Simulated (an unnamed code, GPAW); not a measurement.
# Energy-loss spectra of Ga2SeS (model structure) at finite momentum

What would EELS show for Ga2SeS (model structure) at finite q? The structure is a model built here, which may or may not match a known phase. The cell is first relaxed with the unnamed code.

Program: GPAW 26.7.0. Level of theory: DFT, PBE, plane-wave PAW (GPAW data sets), scalar-relativistic, RPA, finite momentum transfer. Results are calculated unless marked as measured.

### Step 1. Set-up

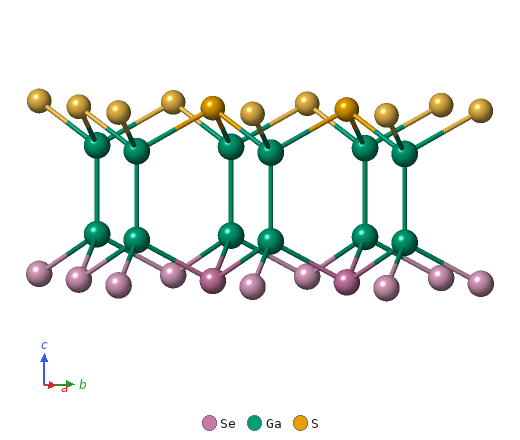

Start, viewed from the side, with the c axis up; selenium pink, gallium teal, sulfur orange. 1×2×1 cells are drawn. Some periodic images of atoms are drawn too.

The cell holds 4 atoms: 1 Se, 2 Ga and 1 S. Its edges and angles: a = 3.669 Å, b = 3.669 Å, c = 33.025 Å, α = 90.0°, β = 90.0°, γ = 60.0°. The Se of the upper face replaced by S in a single layer of GaSe. Vacuum lies along c. The height across the vacuum is the one that the program set for its solve, not the one typed.

### Step 2. Relaxation

The structure was built or cut out here, so it is relaxed before any spectrum is computed.

This step: DFT, PBE, plane-wave PAW, default files, scalar-relativistic, relaxation (unnamed code).

Contents of input.yaml:

```yaml
crystal:
  lattice:
    - [3.6689089687, -2.9e-09, 0.0]
    - [1.8344544869, 3.1773683697, 0.0]
    - [0.0, 0.0, 20.74487116]
  atoms:
    - { symbol: Se, position: [0.6666666667, 0.6666666667, 0.38882735] }
    - { symbol: Ga, position: [0.0, 0.0, 0.44290587] }
    - { symbol: Ga, position: [0.0, 0.0, 0.5570461] }
    - { symbol: S, position: [0.6666666667, 0.6666666667, 0.61117265] }
  periodic: [true, true, false]
kpoints:
  mp_grid: { grid: [7, 7, 1] }
scf:
  occupations: { method: fermi_dirac, width: 0.05 }
hamiltonian:
  xc: pbe
output:
  forces: true
  stress: true
relax:
  f_tol: 0.02
  max_steps: 50
  cell: {}
```

Started as:

```
> dft run input.yaml --threads 1 --pin off --max-ram 4096MiB --backend cpu --events-out ev --progress --plain --runs-dir out
```

Numbers of over 12 decimals in the logs are rounded to 6 here.

Log:

```text
[...]
cell:  # Å, volume = 396.2487 Å³
    - [3.722176, -2.9646697417205273e-9, 0]
    - [1.861088, 3.223499, 0]
    - [0, 0, 33.025049]
  atoms:
    - { symbol: Se, position: [0.666667, 0.666667, 0.241251] }
    - { symbol: Ga, position: [-3.238150488705452e-17, -8.326672684688674e-17, 0.277967] }
    - { symbol: Ga, position: [-3.238150488705452e-17, -8.326672684688674e-17, 0.352774] }
    - { symbol: S, position: [0.666667, 0.666667, 0.384289] }
[key lines of the parts left out:]
SCF converged after 9 iterations
Free energy (F): -13939.635781 eV
Fermi energy:    -4.954884 eV
P = ½ c Tr σ = 0.0243 N/m
```

Elapsed: 33 s, on 1 thread of Arm Neoverse V2, shared host; peak memory 0.5 GiB.

With the open boundary the program solves in a cell lengthened to 33.0 Å along the normal; volumes below are of that cell.

Step by step:

```csv
step,energy less that of the first step (eV),largest force component (eV/Å),volume (Å³)
1,0.0000,1.2130,384.99
2,-0.1188,0.2130,391.89
3,-0.1231,0.0492,395.18
4,-0.1235,0.0050,396.25
5*,-0.1240,0.0049,396.25
```

Relaxation steps marked * repeat the geometry before them on a plane-wave basis chosen anew for their cell, so energy and pressure can jump there.

The run keeps the 6 symmetry operations that it works with, so distortions that break them were not tested.

```csv
cell as run,before,after,change
a (Å),3.669,3.722,+1.5 %
b (Å),3.669,3.722,+1.5 %
```

The atoms that moved most (Å, along periodic axes as changes of fractional coordinates times the final cell, across vacuum about the mean position):

```csv
atom,dx,dy,dz,length
Se1,0.000,0.000,-0.099,0.099
Ga3,0.000,0.000,0.095,0.095
S4,0.000,0.000,0.012,0.012
Ga2,0.000,0.000,-0.008,0.008
```

Final coordinates:

```xyz
4
Lattice="3.7222 0.0000 0.0000 1.8611 3.2235 0.0000 0.0000 0.0000 33.0250" Properties=species:S:1:pos:R:3
Se    3.7222    2.1490    7.9673
Ga    0.0000    0.0000    9.1799
Ga    0.0000    0.0000   11.6504
S     3.7222    2.1490   12.6912
```

The relaxation ends with a largest force component of 0.0049 eV/Å.

### Step 3. Ground state

First the ground state: is it a metal or has it a gap?

This step: DFT, PBE, plane-wave PAW (GPAW data sets), scalar-relativistic, ground state (GPAW 26.7.0).

The cell differs from the one that the last finished run ended in (c 33.025 → 20.745 Å).

Contents of gs.py:

```python
from ase import Atoms
from ase.dft.bandgap import bandgap
from gpaw import GPAW, PW, FermiDirac

atoms = Atoms(['Se', 'Ga', 'Ga', 'S'],
              cell=[[3.722175888718, -0.000000002972, 0.000000000000],
                    [1.861087946933, 3.223498875498, 0.000000000000],
                    [0.000000000000, 0.000000000000, 20.744871160000]],
              scaled_positions=[[0.666666666667, 0.666666666667, 0.386144436000],
                                [1.000000000000, 1.000000000000, 0.444594312800],
                                [1.000000000000, 1.000000000000, 0.563685269900],
                                [0.666666666667, 0.666666666667, 0.613855564000]],
              pbc=[True, True, False])
atoms.calc = GPAW(mode=PW(450), xc='PBE', kpts={'size': (7, 7, 1), 'gamma': True},
                  occupations=FermiDirac(0.05), maxiter=150, txt='gs.txt')
print('energy (eV)', atoms.get_potential_energy())
print('Fermi level (eV)', atoms.calc.get_fermi_level())
print('valence electrons', atoms.calc.get_number_of_electrons())
print('gap (eV)', bandgap(atoms.calc, output=None)[0])
print('direct gap (eV)', bandgap(atoms.calc, direct=True, output=None)[0])
atoms.calc.write('gs.gpw')
```

Started as:

```
> OMP_NUM_THREADS=1 python gs.py
```

Log:

```text
__  _  _
 | _ |_)|_||  |
 |__||  | ||/\| - 26.7.0

Versions:
  Python: 3.12.14
  ASE:    3.29.0
  Numpy:  2.5.5
  Scipy:  1.18.1
  Libxc:  7.0.0

Input parameters:
  mode=PW(ecut=450.000000),
  kpts=MonkhorstPack(size=(7, 7, 1), gamma=True),
  maxiter=150,
  occupations=Occupations(name='fermi-dirac', width=0.05, fixmagmom=False),
  xc=XC(name='PBE')

Diagonalizing LCAO Hamiltonian
Converting LCAO to pw mode

       S
[...]
|         13 |         3.148 |     0.000 |
|         14 |         3.304 |     0.000 |

Gap: 2.032 eV
Transition (v -> c):
  (s=0, k=1, n=8, [0.14, 0.14, 0.00]) -> (s=0, k=0, n=9, [0.00, 0.00, 0.00])
Direct/indirect transitions are different
Direct gap: 2.144 eV
Transition at: (s=0, k=0, n=8, [0.00, 0.00, 0.00])
vacuum-level: 3.658  # V

--- standard output ---
energy (eV) -15.845040
Fermi level (eV) -1.305808
valence electrons 18.0
gap (eV) 2.031782
direct gap (eV) 2.143681
[key lines of the parts left out:]
Converged in 11 steps
Free energy:     -15.845040
dipole moment: (12.106216, -14.967596, -0.025262)  # |e|*Ang
```

This step gave:

| Property | Result |
| --- | --- |
| energy | -15.85 eV |
| Fermi energy | -1.306 eV |
| gap on the k-mesh | 2.032 eV |
| direct gap on the mesh | 2.144 eV |
| electrons | 18 |

There is a gap, 2.03 eV on this mesh (points off the mesh can give less).

### Step 4. Bands for the response

The response needs many more empty bands than the density does.

This step: DFT, PBE, plane-wave PAW (GPAW data sets), scalar-relativistic, bands at fixed density (GPAW 26.7.0).

Contents of nscf.py:

```python
from ase.dft.bandgap import bandgap
from gpaw import GPAW, FermiDirac

calc = GPAW('gs.gpw').fixed_density(kpts={'size': (24, 24, 1), 'gamma': True}, nbands=59, convergence={'bands': 53},
                                    occupations=FermiDirac(0.001), txt='nscf.txt')
print('gap (eV)', bandgap(calc, output=None)[0])
print('direct gap (eV)', bandgap(calc, direct=True, output=None)[0])
print('top band over the Fermi level (eV)', min(calc.get_eigenvalues(kpt=k)[52] for k in range(len(calc.get_ibz_k_points()))) - calc.get_fermi_level())
calc.write('full.gpw', mode='all')
```

Started as:

```
> OMP_NUM_THREADS=1 python nscf.py
```

Log:

```text
Diagonalizing LCAO Hamiltonian
Converting LCAO to pw mode
convergence criteria:
- Maximum integral of absolute [eigenst]ate change: 4e-08 eV^2 / valence electron
maximum number of iterations: 150

SCF iterations
|iter     |      energy | eigst |  dens |
|iter:   1||             | +3.69 |       |
|iter:   2||             | +2.31 |       |
|iter:   3||             | +1.31 |       |
[...]
|iter:  13||             | -6.90 |       |
|iter:  14||             | -7.30 |       |
|iter:  15||             | -7.71c|       |
SCF steps: 15
  __  _  _
 | _ |_)|_||  |
 |__||  | ||/\| - 26.7.0

Versions:
  Python: 3.12.14
  ASE:    3.29.0
  Numpy:  2.5.5
  Scipy:  1.18.1
  Libxc:  7.0.0

Input parameters:
  mode=PW(ecut=450.000000),
  convergence={'bands': 53},
  gpts=array([ 20,  20, 105]),
  kpts=MonkhorstPack(size=(24, 24, 1), gamma=True),
  maxiter=150,
  nbands=59,
  occupations=Occupations(name='fermi-dirac', width=0.001, fixmagmom=False),
  parallel={},
  xc=XC(name='PBE')

--- standard output ---
gap (eV) 2.026525
direct gap (eV) 2.143681
top band over the Fermi level (eV) 17.814025
```

Read-outs, printed or worked out from the files:

* gap on the k-mesh: 2.027 eV

### Step 5. Loss at finite momentum

The inverse dielectric function at finite momentum is what electrons and inelastic X-rays measure.

This step: DFT, PBE, plane-wave PAW (GPAW data sets), scalar-relativistic, RPA, finite momentum transfer (GPAW 26.7.0).

Contents of eels.py:

```python
import numpy as np
from gpaw.response.df import DielectricFunction

df = DielectricFunction('full.gpw', frequencies={'type': 'nonlinear', 'domega0': 0.03, 'omega2': 8},
                        ecut=50,
                        eta=0.2,
                        nbands=53,
                        truncation='2D',
                        txt='df.txt')
for i, q_c in enumerate([[0.0000000000, 0.0416666667, 0.0000000000], [0.0000000000, 0.0833333333, 0.0000000000], [0.0000000000, 0.2083333333, 0.0000000000], [0.0000000000, 0.3333333333, 0.0000000000], [0.0000000000, 0.5000000000, 0.0000000000]]):
    df.get_eels_spectrum(xc='RPA', q_c=np.array(q_c), filename=f'eels_{i}.csv')
```

Started as:

```
> OMP_NUM_THREADS=1 python eels.py
```

Log:

```text
Using integrator: PointIntegrator
NonLinearFrequencyDescriptor(from 0.000 to 33.644 eV, 410 points)
Nonperiodic BCs:  [False False  True]
Using integrator: PointIntegrator
NonLinearFrequencyDescriptor(from 0.000 to 33.644 eV, 410 points)
Nonperiodic BCs:  [False False  True]

Calculating chi0 body with:
    Ground state adapter containing:
    Number of spins: 1
    Number of kpoints: 576
    Number of irreducible kpoints: 61
    Number of completely occupied states: 9
    Number of partially occupied states: 9

    Linear response parametrization:
    q_c: [0.0, 0.0416666667, 0.0]
    Number of frequency points: 410
    Planewave cutoff: 50.0
    Number of bands: 53
    Number of planewaves: 193
    Broadening (eta): 0.2

Integrating chi0 body.

Symmetries of q_c:
    Direct symmetries (Uq -> q): 2
    Indirect symmetries (TUq -> q): 0
In total 2 allowed symmetries.

300 groups of equivalent kpoints. 47.916667% reduction.

Integral kind: spectral function
```

Read-outs, printed or worked out from the files:

```
centre of weight of the strongest loss peak in the window : 9.440 eV
```

The momentum lies along (0.00, 1.00, 0.00); shown as far as the bands summed reach, 18 eV; for a sheet the height is as the program scales it. The loss function −Im 1/ε(q,E) by energy loss; read off at these points:

```csv
energy loss (eV),q = 0.08 Å⁻¹,q = 0.16 Å⁻¹,q = 0.41 Å⁻¹,q = 0.65 Å⁻¹,q = 0.97 Å⁻¹
0.0,0,0,0,0,0
1.0,0.00690,0.00351,0.00167,0.00130,0.00102
2.0,0.0203,0.00944,0.00479,0.00409,0.00344
3.0,0.0825,0.0432,0.0223,0.0227,0.0211
4.0,0.183,0.0805,0.0342,0.0297,0.0252
5.0,0.435,0.168,0.0605,0.0511,0.0439
6.0,0.794,0.344,0.126,0.0868,0.0688
7.0,0.959,0.391,0.174,0.125,0.0931
8.0,1.53,0.613,0.220,0.149,0.0810
9.0,1.93,0.921,0.296,0.177,0.128
10.0,1.48,1.01,0.359,0.204,0.153
10.7,1.62,1.24,0.418,0.238,0.158
11.0,1.43,1.35,0.458,0.251,0.160
12.0,1.01,1.21,0.513,0.276,0.183
13.0,0.737,1.23,0.670,0.333,0.205
14.0,0.451,0.812,0.801,0.430,0.237
14.6,0.356,0.608,0.857,0.511,0.262
15.0,0.336,0.532,0.849,0.558,0.276
16.0,0.285,0.438,0.741,0.596,0.294
17.0,0.247,0.363,0.665,0.596,0.309
```

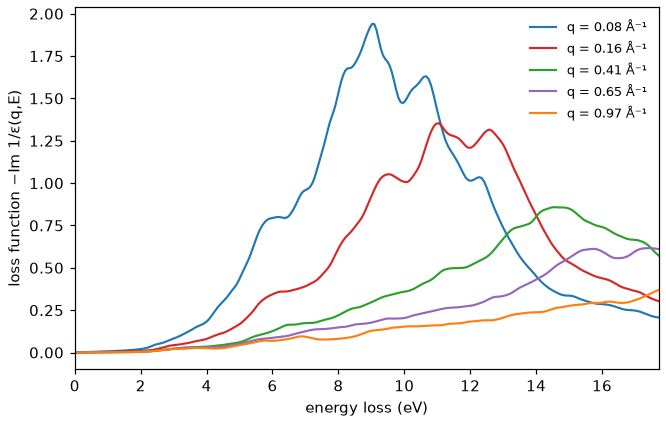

Loss function −Im 1/ε(q,E) against energy loss.

The loss function −Im 1/ε(q,E) (q = 0.08 Å⁻¹) has its highest peak at 9.02 eV.

### Step 6. Another setting tried

In this try the input is made faulty on purpose, to show what that does.

Contents of eels.py:

```python
import numpy as np
from gpaw.response.df import DielectricFunction

df = DielectricFunction('full.gpw', frequencies={'type': 'nonlinear', 'domega0': 0.03, 'omega2': 8},
                        ecut=50,
                        eta=0.2,
                        nbands=53,
                        truncation='2D',
                        txt='df.txt')
for i, q_c in enumerate([[0.0137000000, 0.0000000000, 0.0000000000]]):
    df.get_eels_spectrum(xc='RPA', q_c=np.array(q_c), filename=f'eels_{i}.csv')
```

Started as:

```
> OMP_NUM_THREADS=1 python eels.py
```

Log:

```text
Using integrator: PointIntegrator
NonLinearFrequencyDescriptor(from 0.000 to 33.644 eV, 410 points)
Nonperiodic BCs:  [False False  True]
Using integrator: PointIntegrator
NonLinearFrequencyDescriptor(from 0.000 to 33.644 eV, 410 points)
Nonperiodic BCs:  [False False  True]

Calculating chi0 body with:
    Ground state adapter containing:
    Number of spins: 1
    Number of kpoints: 576
    Number of irreducible kpoints: 61
    Number of completely occupied states: 9
    Number of partially occupied states: 9

    Linear response parametrization:
    q_c: [0.0137, 0.0, 0.0]
    Number of frequency points: 410
    Planewave cutoff: 50.0
    Number of bands: 53
    Number of planewaves: 203
    Broadening (eta): 0.2

Integrating chi0 body.

Symmetries of q_c:
    Direct symmetries (Uq -> q): 2
    Indirect symmetries (TUq -> q): 0
In total 2 allowed symmetries.

300 groups of equivalent kpoints. 47.916667% reduction.

Integral kind: spectral function

--- standard output ---
[traceback left out]
ValueError: Requested k-point is not on the grid. Please check that your q-points of interest are commensurate with the k-point grid.
```

The input was rejected at the start.

The program's message: “ValueError: Requested k-point is not on the grid. Please check that your q-points of interest are commensurate with the k-point grid.”

The fault put into the input: a momentum transfer that is no difference of mesh points.

The base run's input doesn't have this fault.

### Step 7. What came out

| Item | Value |
| --- | --- |
| centre of weight of the strongest loss peak in the window (loss at finite momentum, q = 0.08 per Å) | 9.44 eV |

What this shows: At q = 0.08 Å⁻¹ the loss function has distinct maxima near 9.1 eV and 10.6 eV. Heights and fine structure depend on the k-mesh and the broadening typed. The window ends at 18 eV, and stronger loss can lie above it. Excitons are missing, and the PBE gap sets the onset of loss too low as a rule.

[Machine, clock and banner lines and Python warnings are left out of the logs.]

[Logs are printed without paths, hosts, clocks, repeated set-up lines and the standing remarks that a program may print on its own settings, such as how far it seeks lower states.]

[Hosts, paths, dates, database ids (printed as entryN), source tags and the programs' standing remarks are cut or masked in the printed files.]
